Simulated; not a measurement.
**NH− (doublet): correlated methods under varied settings**

Aim: run NH− (doublet) at one geometry under a spread of methods, basis sets, frozen cores, active spaces and options, and see what each costs and gives.

Program: an electronic-structure code, Gaussian basis. Level of theory: the settings change from run to run. These are calculated values, not measurements.

### 1 The system

The geometry is a PBE0/def2-TZVPD stationary point (not a proven minimum).

2 atoms, charge -1, spin multiplicity 2.

Atoms are counted from 1 here; the program's logs count them from 0.

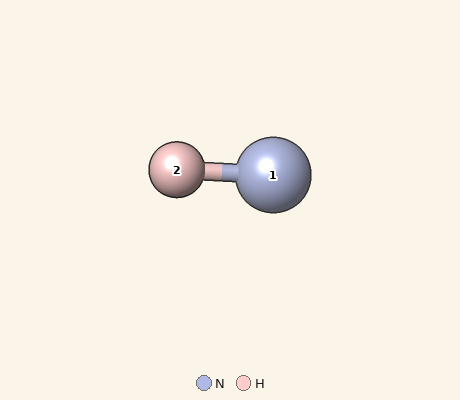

The geometry (nitrogen light blue, hydrogen pink); atoms are numbered from 1 in the order of the file.

### 2 CCSD(T) on UHF/6-31++G**

File in.yaml:

```yaml
crystal:
  periodic: [false, false, false]
  atoms:
    - {symbol: N, position_ang: [0.000000, 0.000000, 0.000000]}
    - {symbol: H, position_ang: [0.000000, 0.000000, 1.036583]}
basis:
  gaussian: {orbitals: "6-31++G**"}
total_charge: -1
magnetization: {spin_polarized: true, initial_magnetization: 1}
correlation: {method: ccsd_t, electrons: outside_noble_gas}
output: {forces: true}
```

Command:

```sh
dft run in.yaml --threads 1 --pin off --events-out ev --progress --plain --max-ram 2393MiB
```

Log (excerpt; [...] marks lines left out):

```text
Functional definition: HF
  name "HF"
  cite "Fock, Z. Phys. 61, 126 (1930) doi:10.1007/BF01340294"
  parent pbe
[...]
233 factors; integrals over basis functions are off by at most 7.7e-4 eV
[...]
a density is far from that of the atoms, so the factors are made again for it
241 factors; integrals over basis functions are off by at most 7.6e-4 eV
[...]
mean field -1494.42622364 eV, -54.9191507603 hartree, gradient 2.0e-6 eV, S^2 1.765173; 14 other end points of the search recorded, 0 dependent functions left out
determinant -1494.42622364 eV, -54.9191507603 hartree, with singles and doubles -1497.96104482 eV, -55.0490530425 hartree
determinant -1494.15605818 eV, -54.9092223626 hartree, with singles and doubles -1498.82908163 eV, -55.0809528069 hartree
determinant -1493.59030480 eV, -54.8884313096 hartree, with singles and doubles -1497.39913986 eV, -55.0284034164 hartree
determinant -1491.61599263 eV, -54.8158766757 hartree, with singles and doubles -1495.85025867 eV, -54.9714830824 hartree
determinant -1494.42622364 eV, -54.9191507603 hartree, with singles and doubles -1497.96325055 eV, -55.0491341016 hartree
determinant -1494.15605818 eV, -54.9092223626 hartree, with singles and doubles -1498.83207477 eV, -55.0810628030 hartree
1 core orbitals not correlated: weight in the atoms' cores, before any rotation towards them, 1.000 or more for the frozen orbitals, at most 0.000 for the correlated occupied ones
reference -1494.15605818 eV, -54.9092223626 hartree; 4, 3 occupied and 20, 21 virtual orbitals, 241 factors
second order -4.27190294 eV of doubles, -0.00000000 eV of singles
cycle   1  -4.67601408 eV  change    2.5e-6 eV  update   3.2e-6
[...]
cycle   4  -4.67601075 eV  change   -8.2e-7 eV  update   3.2e-7
perturbative correction -0.12197572 eV, -0.0044825251 hartree
[...]
Total energy: -1498.95404464 eV, -55.0855451131 hartree
Atom 0 at     0.000000     0.000000     0.000000 Å, force     0.000000     0.000000    -0.396491 eV/Å
Atom 1 at     0.000000     0.000000     1.036583 Å, force     0.000000     0.000000     0.396491 eV/Å
Dipole moment:    -0.000000     0.000000     0.391017 e Å
```

It took 3 s on 1 thread of Arm Neoverse N1, shared host.

From the report: ⟨S²⟩ of the determinant 0.780 (pure doublet: 0.75); correlation -4.7980 eV; T1 0.024; largest double amplitude 0.08.

### 3 MRCISD+Q(7,4)/6-31++G**

File in.yaml:

```yaml
crystal:
  periodic: [false, false, false]
  atoms:
    - {symbol: N, position_ang: [0.000000, 0.000000, 0.000000]}
    - {symbol: H, position_ang: [0.000000, 0.000000, 1.036583]}
basis:
  gaussian: {orbitals: "6-31++G**"}
total_charge: -1
magnetization: {spin_polarized: false, initial_magnetization: 1}
correlation: {method: fic_mrcisd_q, electrons: all, active_space: {window: {electrons: 7, orbitals: 4}}}
```

Same command.

Log (excerpt; [...] marks lines left out):

```text
Functional definition: HF
  name "HF"
  cite "Fock, Z. Phys. 61, 126 (1930) doi:10.1007/BF01340294"
  parent pbe
[...]
233 factors; integrals over basis functions are off by at most 7.7e-4 eV
[...]
mean field -1494.04387574 eV, -54.9050997341 hartree, gradient 1.5e-6 eV, S^2 0.750000; 4 other end points of the search recorded, 0 dependent functions left out
reference -1494.04387574 eV, -54.9050997341 hartree; 5, 4 occupied and 20, 21 virtual orbitals, 233 factors
state -1494.04387574 eV, -54.9050997341 hartree
contracted CI cycle   1: correlation 0.00000000 eV, 0.0000000000 hartree, residual 2.16e1 eV
contracted CI cycle   2: correlation -4.48255728 eV, -0.1647309416 hartree, residual 3.28e0 eV
contracted CI cycle   3: correlation -4.62599053 eV, -0.1700020165 hartree, residual 1.03e0 eV
contracted CI cycle   4: correlation -4.64075533 eV, -0.1705446128 hartree, residual 2.81e-1 eV
contracted CI cycle   5: correlation -4.64195103 eV, -0.1705885540 hartree, residual 8.83e-2 eV
contracted CI cycle   6: correlation -4.64209041 eV, -0.1705936759 hartree, residual 3.20e-2 eV
contracted CI cycle   7: correlation -4.64210658 eV, -0.1705942704 hartree, residual 1.10e-2 eV
contracted CI cycle   8: correlation -4.64210785 eV, -0.1705943168 hartree, residual 3.24e-3 eV
contracted CI cycle   9: correlation -4.64210796 eV, -0.1705943211 hartree, residual 9.45e-4 eV
state -1494.04387574 eV, -54.9050997341 hartree; corrected -1499.01468186 eV, -55.0877734896 hartree
Total energy: -1499.01468186 eV, -55.0877734896 hartree
```

It took 0.81 s on 1 thread of Arm Neoverse N1, shared host.

From the report: 1 determinant; active occupations 2.00, 2.00, 2.00, 1.00.

### 4 BCCD(T)/cc-pVTZ

File in.yaml:

```yaml
crystal:
  periodic: [false, false, false]
  atoms:
    - {symbol: N, position_ang: [0.000000, 0.000000, 0.000000]}
    - {symbol: H, position_ang: [0.000000, 0.000000, 1.036583]}
basis:
  gaussian: {orbitals: cc-pVTZ}
total_charge: -1
magnetization: {spin_polarized: true, initial_magnetization: 1}
hamiltonian: {xc: {name: PBE0}}
correlation: {method: bccd_t, electrons: all}
scf: {lower_state_search: off}
```

Same command.

Log (excerpt; [...] marks lines left out):

```text
Functional definition: PBE0
  name "PBE0"
  cite "Adamo & Barone, J. Chem. Phys. 110, 6158 (1999) doi:10.1063/1.478522"
  cite "Perdew, Burke & Ernzerhof, Phys. Rev. Lett. 77, 3865 (1996) doi:10.1103/PhysRevLett.77.3865"
  parent pbe
[...]
257 factors; integrals over basis functions are off by at most 1.0e-3 eV
[...]
mean field -1500.77521937 eV, -55.1524720498 hartree, gradient 1.5e-6 eV, S^2 0.752860; 0 other end points of the search recorded, 0 dependent functions left out
reference -1493.82854742 eV, -54.8971865643 hartree; 5, 4 occupied and 39, 40 virtual orbitals, 257 factors
second order -5.55220659 eV of doubles, -0.08691728 eV of singles
cycle   1  -5.79287395 eV  change   -1.6e-1 eV  update   3.8e-2
[...]
cycle  10  -5.92706586 eV  change   -2.3e-6 eV  update   5.5e-6
perturbative correction -0.17412525 eV, -0.0063989848 hartree
Total energy: -1499.92973853 eV, -55.1214012019 hartree
Checks for a lower state left out: stability, starts, cluster_reference, orbital_swaps, neighbouring_geometries, increment
```

It took 2.1 s on 1 thread of Arm Neoverse N1, shared host.

From the report: ⟨S²⟩ of the determinant 0.753 (pure doublet: 0.75); correlation -6.1012 eV; largest double amplitude 0.06.

### 5 CASSCF(5,7)/6-31G

File in.yaml:

```yaml
crystal:
  periodic: [false, false, false]
  atoms:
    - {symbol: N, position_ang: [0.000000, 0.000000, 0.000000]}
    - {symbol: H, position_ang: [0.000000, 0.000000, 1.036583]}
basis:
  gaussian: {orbitals: 6-31G}
total_charge: -1
magnetization: {spin_polarized: false, initial_magnetization: 1}
correlation: {active_space: {window: {electrons: 5, orbitals: 7}, states: [{multiplicity: 2, weights: [1, 1, 1]}]}}
accuracy: high
scf: {lower_state_search: light}
```

The command is unchanged.

Log:

```text
Functional definition: HF
  name "HF"
  cite "Fock, Z. Phys. 61, 126 (1930) doi:10.1007/BF01340294"
  parent pbe
  exchange = exact_x
  correlation = 0
241 factors; integrals over basis functions are off by at most 3.5e-9 eV
mean field evaluation 1: about -1491.8025 eV, gradient 1.4e1 eV
mean field evaluation 2: about -1491.8102 eV, gradient 1.3e1 eV
mean field evaluation 4: about -1492.4298 eV, gradient 9.2e-1 eV
mean field evaluation 8: about -1492.4338 eV, gradient 9.4e-4 eV
mean field evaluation 16: about -1492.4338 eV, gradient 4.2e-6 eV
mean field -1492.43376097 eV, -54.8459291079 hartree, gradient 5.9e-8 eV, S^2 0.750000; 2 other end points of the search recorded, 0 dependent functions left out
reference -1492.43376097 eV, -54.8459291079 hartree; 5, 4 occupied and 6, 7 virtual orbitals, 241 factors
state -1493.95978574 eV, -54.9020094836 hartree
state -1493.95978574 eV, -54.9020094836 hartree
state -1489.39374591 eV, -54.7342106147 hartree
Total energy: -1492.43777246 eV, -54.8460765273 hartree
```

Run time: 6 s. Hardware: 1 thread of Arm Neoverse N1, shared host.

From the report: 735 determinants; active occupations (of the averaged states) 1.65, 1.65, 1.65, 0.02, 0.01, 0.01, 0.00.

### 6 MP2 on ROHF/6-31G

File in.yaml:

```yaml
crystal:
  periodic: [false, false, false]
  atoms:
    - {symbol: N, position_ang: [0.000000, 0.000000, 0.000000]}
    - {symbol: H, position_ang: [0.000000, 0.000000, 1.036583]}
basis:
  gaussian: {orbitals: 6-31G, fitting: {mean_field: def2-universal-jkfit}, point_charges: [{charge: 1.00, position_ang: [4.702, -0.666, -0.614]}]}
total_charge: -1
magnetization: {spin_polarized: false, initial_magnetization: 1}
correlation: {method: mp2, electrons: outside_noble_gas}
scf: {lower_state_search: off}
output: {forces: true}
```

Same command.

Log (excerpt; [...] marks lines left out):

```text
Functional definition: HF
  name "HF"
  cite "Fock, Z. Phys. 61, 126 (1930) doi:10.1007/BF01340294"
  parent pbe
[...]
95 factors; integrals over basis functions are off by at most 3.0e-2 eV
[...]
mean field -1495.50404048 eV, -54.9587597986 hartree, gradient 1.6e-6 eV, S^2 0.750000; 0 other end points of the search recorded, 0 dependent functions left out
1 core orbitals not correlated: weight in the atoms' cores, before any rotation towards them, 1.000 or more for the frozen orbitals, at most 0.000 for the correlated occupied ones
reference -1495.50404048 eV, -54.9587597986 hartree; 4, 3 occupied and 6, 7 virtual orbitals, 95 factors
second order -2.25519294 eV of doubles, -0.01442477 eV of singles
[...]
Total energy: -1497.77365819 eV, -55.0421667109 hartree
Atom 0 at     0.000000     0.000000     0.000000 Å, force     0.762536    -0.108007    -1.509017 eV/Å
Atom 1 at     0.000000     0.000000     1.036583 Å, force    -0.105988     0.015012     1.446649 eV/Å
Dipole moment:    -0.012616     0.001787     0.327061 e Å
Checks for a lower state left out: starts, cluster_reference, orbital_swaps, neighbouring_geometries, increment
```

Run time: 0.12 s. Hardware: 1 thread of Arm Neoverse N1, shared host.

### 7 NEVPT4(SD)(7,6)/def2-mTZVP

File in.yaml:

```yaml
crystal:
  periodic: [false, false, false]
  atoms:
    - {symbol: N, position_ang: [0.000000, 0.000000, 0.000000]}
    - {symbol: H, position_ang: [0.000000, 0.000000, 1.036583]}
basis:
  gaussian: {orbitals: def2-mTZVP}
total_charge: -1
magnetization: {spin_polarized: false, initial_magnetization: 1}
correlation: {method: fic_nevpt4_sd, electrons: outside_noble_gas, active_space: {window: {electrons: 7, orbitals: 6}}}
```

Same command.

Log:

```text
Functional definition: HF
  name "HF"
  cite "Fock, Z. Phys. 61, 126 (1930) doi:10.1007/BF01340294"
  parent pbe
  exchange = exact_x
  correlation = 0
190 factors; integrals over basis functions are off by at most 1.3e-3 eV
mean field evaluation 1: about -1492.9321 eV, gradient 1.8e1 eV
mean field evaluation 2: about -1492.9346 eV, gradient 1.8e1 eV
mean field evaluation 4: about -1493.9958 eV, gradient 1.4e0 eV
mean field evaluation 8: about -1494.0065 eV, gradient 3.5e-5 eV
mean field evaluation 16: about -1494.0065 eV, gradient 2.0e-4 eV
mean field -1494.00654646 eV, -54.9037279082 hartree, gradient 3.2e-6 eV, S^2 0.750000; 2 other end points of the search recorded, 0 dependent functions left out
reference -1494.00654646 eV, -54.9037279082 hartree; 5, 4 occupied and 17, 18 virtual orbitals, 190 factors
state -1495.32267462 eV, -54.9520947260 hartree
state -1495.32267462 eV, -54.9520947260 hartree; corrected -1498.66915827 eV, -55.0750757319 hartree
Total energy: -1498.66915827 eV, -55.0750757319 hartree
```

Run time: 1.6 s. Hardware: 1 thread of Arm Neoverse N1, shared host.

From the report: 300 determinants; active occupations 2.00, 1.98, 1.97, 1.00, 0.03, 0.02.

### 8 All runs side by side

```csv
level,correlated,functions,energy (eV),time
CCSD(T) on UHF/6-31++G**,outside noble gas,25,-1498.9540,3 s
"MRCISD+Q(7,4)/6-31++G**",all,25,-1499.0147,0.81 s
BCCD(T)/cc-pVTZ (on PBE0 orbitals),all,44,-1499.9297,2.1 s
"CASSCF(5,7)/6-31G (mean of several states)",,11,-1492.4378,6 s
MP2 on ROHF/6-31G (beside a point charge),outside noble gas,11,-1497.7737,0.12 s
"NEVPT4(SD)(7,6)/def2-mTZVP",outside noble gas,22,-1498.6692,1.6 s
```

### 9 Outcome

```
quantity                                              value
    runs                                                  6
quickest  MP2 on ROHF/6-31G (beside a point charge), 0.12 s
 slowest    CASSCF(5,7)/6-31G (mean of several states), 6 s
```

Total energies in different bases, with other cores or another treatment of relativity can't be set against each other. CASSCF(5,7)/6-31G (mean of several states) took 50 times as long as MP2 on ROHF/6-31G (beside a point charge); the jobs differ in more than the method.
